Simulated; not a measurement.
## TaN: single-point calculation

- system: TaN (P1, 6 atoms in the cell)
- method: DFT PBEsol, scalar-relativistic, plane waves, PAW, no spin polarisation

The structure derives from an entry of the Crystallography Open Database. It belongs to a series of runs on one base structure; here: cell sheared at random, sigma 0.06, atoms nudged by 0.01 A. Figures and captions count atoms from 1; the log counts them from 0 in places.

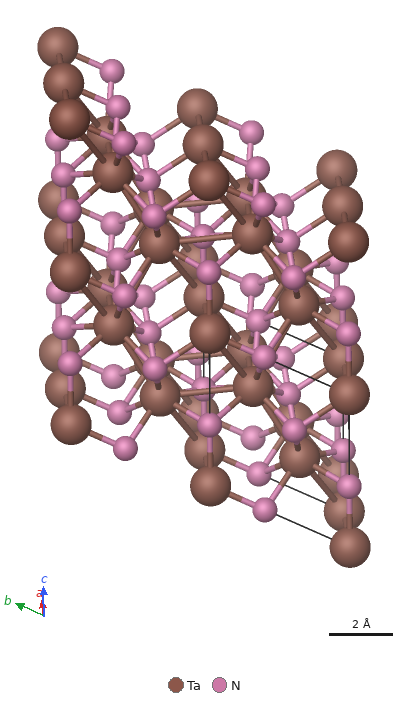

*The structure (ball-and-stick view of the cell of the calculation, set on other vectors, repeated 2 × 2 × 2, seen at an oblique angle). An atom can appear more than once, as a periodic image.*

Results in brief

- outcome: converged
- space group (tolerance 0.01 Å): P1 (1)
- electrons treated: 54
- free energy: −30562.1172 eV
- Fermi energy: 19.874 eV
- gap on the k-point mesh: none (metallic)
- pressure: 6.20 GPa
- largest force (length of the vector): 2.016 eV/Å
- hardware: 2 threads of Intel Xeon @ 2.50GHz (Skylake/Cascade Lake), 32 GiB of memory available, shared host
- wall time: 1.8 min (CPU time 3.6 min)
- peak memory: 1.5 GiB

Notes

Spin–orbit coupling is left out, which matters for Ta.

Input
```yaml
crystal:
  lattice:
    - [5.4380738773, 0.1412413288, 0.0042666739]
    - [-2.5967183598, 4.2467926731, 0.1863410027]
    - [0.0023858785, 0.121697168, 2.8593414937]
  atoms:
    - { symbol: Ta, position: [0.3344429572, 0.667805892, 0.4987023167] }
    - { symbol: Ta, position: [0.6667292415, 0.331761055, 0.5000413462] }
    - { symbol: Ta, position: [0.0001650281, 0.0036894883, 0.0027176154] }
    - { symbol: "N", position: [0.3923147118, -0.0003593032, 0.0029142311] }
    - { symbol: "N", position: [0.6043851077, 0.6030366855, -0.003035014] }
    - { symbol: "N", position: [0.0019629537, 0.3940661823, -0.0013404955] }
basis:
  ecutwfc: 420
kpoints:
  mp_grid: { grid: [12, 12, 12] }
hamiltonian:
  xc: pbesol
scf:
  occupations: { method: gaussian, width: 0.15 }
output:
  forces: true
  stress: true
  eigenvalues: true
  write_density: true
  write_potential: true
  elf: true
  volumetric_format: npy
```

Launched with:
```bash
dft run input.yaml --threads 2 --pin off --max-ram 5120MiB --backend cpu --events-out ev --progress --plain --runs-dir out
```

Output
```
Engine: dft, x86_64-unknown-linux-gnu
Pseudopotentials: kind: paw
Pseudopotential: Ta, paw, valence charge 13, recommended cutoff 420 eV (normal), Ta.paw
Pseudopotential: N, paw, valence charge 5, recommended cutoff 420 eV (normal), N.paw
Functional definition: PBEsol
  exchange = pbesol_x
  correlation = pbesol_c
Crystal: 6 atoms, lattice volume = 66.959 Å³
Basis set: ecut = 420 eV, 1309 PW (Γ), exchange–correlation on 80×72×40 points (8 copies of the dense FFT grid, shifted against one another)
Bands: 33, of which v1, the nominal top of the filled ones, is band 27 counted from 1 (26 counted from 0)
Symmetry: 1 space group operations
Space group: P1 (ITA 1), of the structure as read, at distance tolerance 4.1e-5 Å
k-points: 868 of 1728 (time reversal used)
Non-local potential: Ta, projectors of the file, l = 0: 3, l = 1: 2, l = 2: 2, l = 3: 1
Non-local potential: N, projectors of the file, l = 0: 2, l = 1: 2, l = 2: 1
PAW form: soft (Blöchl's): semilocal exchange-correlation on the pseudo side does not see the compensation charge
PAW frozen core: Ta, regenerated for the run's functional, and the local potential with it (the file was generated under x = pbe(κ = 0.804, μ = 0.2195149727645171), c = pbe(β = 0.06672455060314922))
PAW frozen core: N, regenerated for the run's functional, and the local potential with it (the file was generated under x = pbe(κ = 0.804, μ = 0.2195149727645171), c = pbe(β = 0.06672455060314922))
PAW one-centre angular grid: Ta, 590 points (default); XC on 64 Gauss nodes
PAW one-centre angular grid: N, 110 points (default); XC on 64 Gauss nodes
Initial density: superposition of atomic densities (neutral atoms: chi_scale 0, normalization atom), corrected by the library's trained network
Initial wavefunctions: pseudopotential atomic-orbital guess
Functional: x = pbesol(κ = 0.804, μ = 0.12345679012345678), c = pbesol(β = 0.046)
SCF iter   1: F=—  HF=-30562.136842 eV  |F-HF|=—  |Δ(HF+E_count)|=         —  Δρ=1.25e-2  dr2=8.96e-2  ethr=1.77e-3  ⟨swp⟩=5.2  Hψ=117288  notcnv=0
preconditioner: auto → Kerker (q_TF=auto, 2.632 Å⁻¹)  [metal: Δε(μ)=0.004 eV  Ē_g=9.531 eV  σ=0.150 eV  W_gap=0.01  n_scr=22 (ndim 8)  ℏωp=24.9 eV  f_vac=0.000  D(μ)=0.77/eV (n_scr^D=4)]
SCF iter   2: F=—  HF=-30562.120062 eV  |F-HF|=—  |Δ(HF+E_count)|=   1.68e-2  Δρ=5.16e-3  dr2=1.42e-2  ethr=1.66e-4  ⟨swp⟩=2.4  Hψ=45860  notcnv=0
SCF iter   3: F=—  HF=-30562.117894 eV  |F-HF|=—  |Δ(HF+E_count)|=   2.17e-3  Δρ=2.25e-3  dr2=3.35e-3  ethr=2.63e-5  ⟨swp⟩=1.2  Hψ=29088  notcnv=0
SCF iter   4: F=—  HF=-30562.117117 eV  |F-HF|=—  |Δ(HF+E_count)|=   7.77e-4  Δρ=3.95e-4  dr2=8.42e-5  ethr=6.21e-6  ⟨swp⟩=2.0  Hψ=37729  notcnv=0
SCF iter   5: F=—  HF=-30562.117161 eV  |F-HF|=—  |Δ(HF+E_count)|=   4.41e-5  Δρ=6.58e-5  dr2=2.62e-6  ethr=1.56e-7  ⟨swp⟩=2.2  Hψ=40958  notcnv=0
SCF iter   6: F=—  HF=-30562.117161 eV  |F-HF|=—  |Δ(HF+E_count)|=   1.17e-7  Δρ=2.69e-5  dr2=5.94e-7  ethr=4.86e-9  ⟨swp⟩=2.0  Hψ=42092  notcnv=0
SCF iter   7: F=-30562.117161 eV  HF=-30562.117161 eV  |F-HF|=3.34e-8  |Δ(HF+E_count)|=   1.06e-7  Δρ=7.95e-6  dr2=4.87e-8  ethr=1.85e-10  ⟨swp⟩=12.0  Hψ=204506  notcnv=0
SCF 1 converged in 7 iterations: F = -30562.117161 eV  dr2 = 4.87e-8
  greatest PAW one-centre occupation: 1.000 electrons in one spin orbital (limit 2), on the Ta atom at site 2 (counted from 0), in its partial waves of l = 0
SCF converged after 7 iterations
Free energy (F): -30562.117161 eV
Harris-Foulkes:  -30562.117161 eV  (|F-HF|=3.34e-8)
Internal energy: -30562.108579 eV  (E = F + TS)
E sigma→0 (E₀):  -30562.112870 eV
Entropy (-TS):   -0.008581 eV (-1.430 meV/atom)
Fermi energy:    19.873648 eV
--- Per-component energies (eV) ---
  E_band       = -206.825408
  E_kinetic    = 1502.239734
  E_local      = -2023.843871  (includes V_loc(G=0)·N_el)
  E_nonlocal   = 190.311217
  E_hartree    = 688.115968
  E_xc         = -834.044387
  E_vxc        = -845.410779  (∫ρ·V_xc dr)
  E_paw        = -25187.405508  (= ΣΔE_a)
  E_vpaw       = -406.354005  (= ΣTr[D̂ρ^β])
  E_aug_tail   = 0.000724  (compensation charges beyond the density's cutoff)
  E_ewald      = -4898.207691
  E_core_change = 0.725236  (= ΣΔE_core)
  E_smearing   = -0.008581  (= −TS)
  E_closure    = 0.000000  (closes the sum)
  Σ components = -30562.117161   (vs F -30562.117161, Δ=0.00e0)
--- Forces (eV/Å), atoms counted from 1 ---
  atom   1  Ta     0.48709976    -1.26898125     0.58696765
  atom   2  Ta     0.74094825     0.55292721    -0.02005224
  atom   3  Ta     1.17240178    -1.63789306    -0.07996800
  atom   4  N     -0.90955947     0.51694166    -0.47457767
  atom   5  N     -0.37164602     0.96759563    -0.34651914
  atom   6  N     -1.11928720     0.86943424     0.33414755
  max |Σ_I F_I| component: 4.29e-5 eV/Å
--- Stress (GPa, compression-positive) ---
      -15.121890     -11.285464       1.287002
      -11.285464      21.774217     -19.863991
        1.287002     -19.863991      11.944881
  P = ⅓ Tr σ = 6.1991 GPa (61.991 kbar)
--- Band table (eV; the first three rows and the last of 868) ---
  k-point 0: bands = ["-49.2999", "-49.2497", "-48.6927", "-16.2286", "-16.1440", "-15.8419", "-15.8295", "-15.5831", "-15.4838", "-15.4047", "-15.3426", "-14.6749", "1.5035", "4.1558", "4.3983", "10.3748", "12.8730", "13.3149", "13.4963", "14.0661", "14.2364", "14.4507", "15.1735", "15.7780", "16.6275", "17.8565", "18.8607", "18.9921", "20.5845", "20.6223", "21.6281", "21.6655", "22.1643"]
  k-point 1: bands = ["-49.2961", "-49.2461", "-48.6895", "-16.2170", "-16.1329", "-15.8313", "-15.8198", "-15.6517", "-15.5485", "-15.4025", "-15.3422", "-14.7298", "1.6465", "4.1243", "4.3525", "10.6232", "12.8199", "13.2643", "13.5390", "13.8202", "14.1789", "14.5255", "15.0468", "15.4761", "16.8360", "18.1923", "18.6157", "18.7282", "20.8248", "20.9827", "21.6847", "21.8037", "22.2312"]
  k-point 2: bands = ["-49.2856", "-49.2361", "-48.6806", "-16.1853", "-16.1025", "-15.8743", "-15.8019", "-15.7566", "-15.7161", "-15.3977", "-15.3430", "-14.8770", "2.0453", "4.0348", "4.2242", "11.3156", "12.5416", "12.9359", "13.5761", "13.7403", "14.0571", "14.3383", "14.6119", "15.0594", "17.5509", "18.2909", "18.3689", "19.0534", "21.0206", "21.3862", "21.5893", "21.9926", "22.5775"]
  k-point 867: bands = ["-49.2294", "-49.2086", "-48.6441", "-16.5601", "-16.4541", "-16.0558", "-15.9359", "-15.7091", "-15.5882", "-15.4836", "-15.3588", "-15.3169", "3.3802", "3.8390", "4.2072", "11.1392", "11.9610", "12.0583", "12.2341", "12.8583", "13.5076", "14.5464", "15.1166", "15.7301", "16.6042", "18.1607", "19.0034", "20.3219", "21.2274", "22.9372", "23.0536", "23.5701", "24.0156"]
```

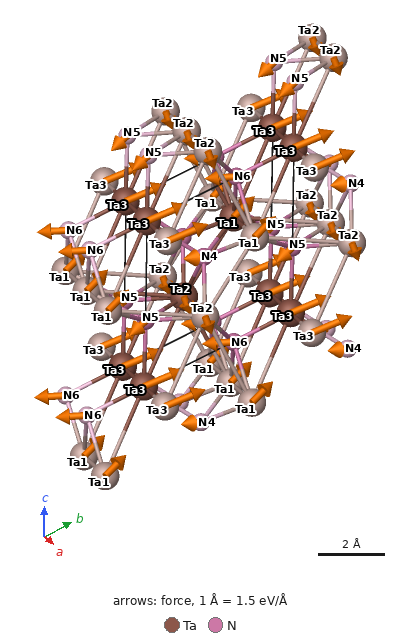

*Forces on the atoms as orange arrows (ball-and-stick view of the cell of the calculation, set on other vectors, seen slightly off an axis; neighbours outside the cell are drawn fainter; atoms are numbered from 1 in the order of the input).*

The largest act on Ta3 (2.02 eV/Å); Ta1 (1.48 eV/Å); N6 (1.46 eV/Å); N4 (1.15 eV/Å), among others. The geometry is not a stationary point of this energy.

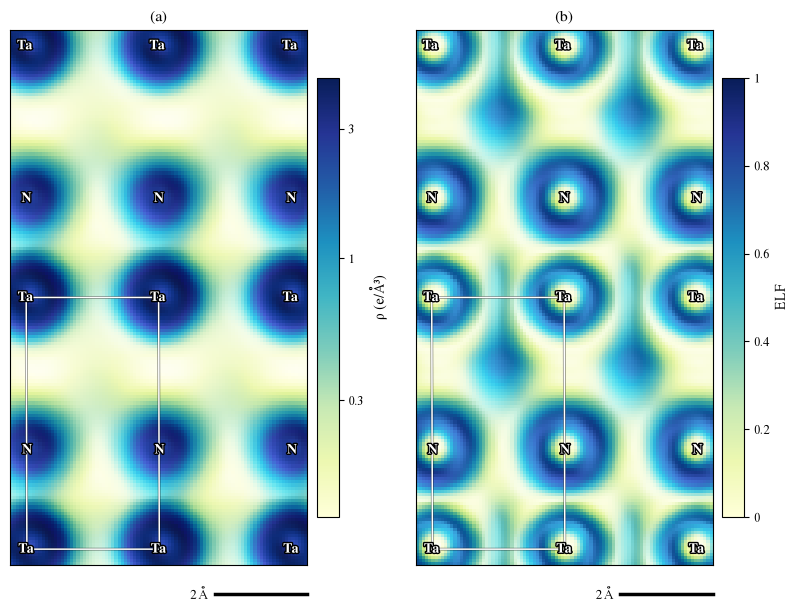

*(a) valence pseudo-density; (b) ELF on the (011) plane of the conventional cell.*

Atoms in the plane: Ta and N. Ta–Ta (2.86 Å): the density is about 0.36 e/Å³ at the midpoint; the ELF is about 0.45 at the midpoint (no localised pair between them). Ta–N (2.14 Å): the density is about 0.67 e/Å³ at the midpoint; the ELF is about 0.25 at the midpoint; no shared pair; the contact is polar. Away from the nuclei the density in this plane falls to 0.11 e/Å³ at its lowest.  The strong features right at Ta lie inside the PAW spheres (semicore, d or f shells) and say nothing about bonding. Core electrons are frozen (PAW), so the fields are smoothed inside the atomic spheres.

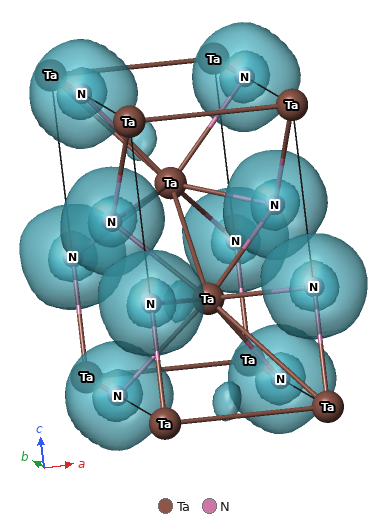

*Isosurface of the electron localisation function at 0.65 (cyan), seen slightly off an axis. Core shells and regions of very low density are left out. Sticks mark near contacts. The outline is the cell set on symmetry axes.*

Profiles from the grid: Ta–N (1.94 Å): the ELF is about 0.35 at the midpoint. Ta–Ta (2.86 Å): the ELF is about 0.45 at the midpoint; no localised pair between them.
